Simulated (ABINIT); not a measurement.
# Be2C (Fm-3m): refractive index against wavelength

The refractive index of Be2C (Fm-3m) below the direct gap (4.17 eV on the mesh) is read from one computed spectrum, n = √(Re ε).

It takes space group Fm-3m (No. 225, cubic). Conventional cell: a = 4.330 Å, b = 4.330 Å, c = 4.330 Å, α = 90.00°, β = 90.00°, γ = 90.00°. Around C on site a lie 8 Be at 1.87 Å. Be on site c is surrounded by 4 C at 1.87 Å.

Method: ABINIT 10.8.3, PBE, independent particles, k-mesh 12×12×12, Lorentzian half width 0.05 eV.

Launch of the response step: `optic optic.abi`. The run took 18 s, its band step included, on 4 threads of Intel(R) Xeon(R) Platinum 8488C (Sapphire Rapids) (shared host).

| wavelength (nm) | photon energy E (eV) | n |
| --- | --- | --- |
| 1310 | 0.946 | 2.6996 |
| 1064 | 1.165 | 2.7097 |
| 850 | 1.459 | ? |
| 700 | 1.771 | 2.7503 |
| 633 | 1.959 | 2.7671 |
| 532 | 2.331 | 2.8075 |
| 450 | 2.755 | 2.8675 |

In the single-oscillator model n² − 1 = E₀E_d/(E₀² − E²), so 1/(n² − 1) = E₀/E_d − E²/(E₀E_d) is linear in E².

Working, on the rows shown:

| x = E² (eV²) | y = 1/(n² − 1) |
| --- | --- |
| 0.895757 | 0.159037 |
| 1.35784 | 0.157667 |
| 3.13716 | 0.152343 |
| 3.83641 | 0.150221 |
| 5.43137 | 0.145305 |
| 7.59115 | 0.138455 |

Means: x̄ = 3.7083, ȳ = 0.1505. Σ(x − x̄)(y − ȳ) = -0.09766, Σ(x − x̄)² = 31.82. Slope = -0.09766 / 31.82 = -0.003069; intercept = ȳ − slope · x̄ = 0.16189. Turned back into n, the line misses the rows shown by at most 0.0012.

Problem. What does the fit predict for the withheld row, and how well does it do?

Solution. At x = 2.1276 the line gives y = 0.15536, that is 2.7271. The run gave 2.7269, so the interpolation is off by 0.00016, 0.1 % of the range in the table.

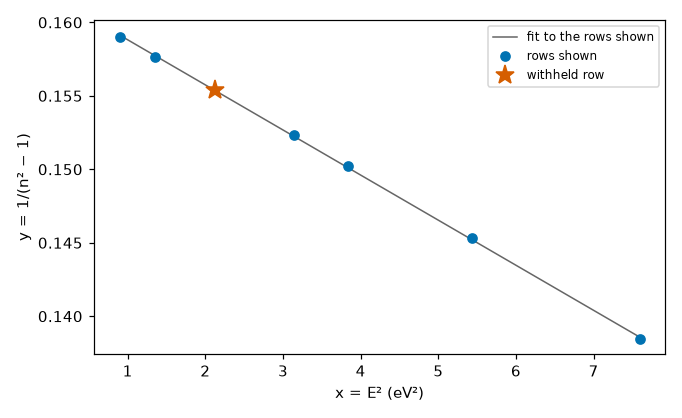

Refitted with all rows, the slope is -0.00307 and the intercept 0.16189. These give E₀ = √(intercept/−slope) = 7.26 eV and E_d = E₀/intercept = 44.9 eV; E₀ is 1.7 times the direct gap. The electronic limit at long wavelengths, without lattice vibrations, is n = √(1 + 1/intercept) = 2.679. The cell comes from an older database entry, whose edges can be off by a per cent or so. Excitons are left out and so are local fields; PBE gaps are as a rule too small. The values come from a sum over the points of one k-mesh and carry its error, which grows as the direct gap shrinks.
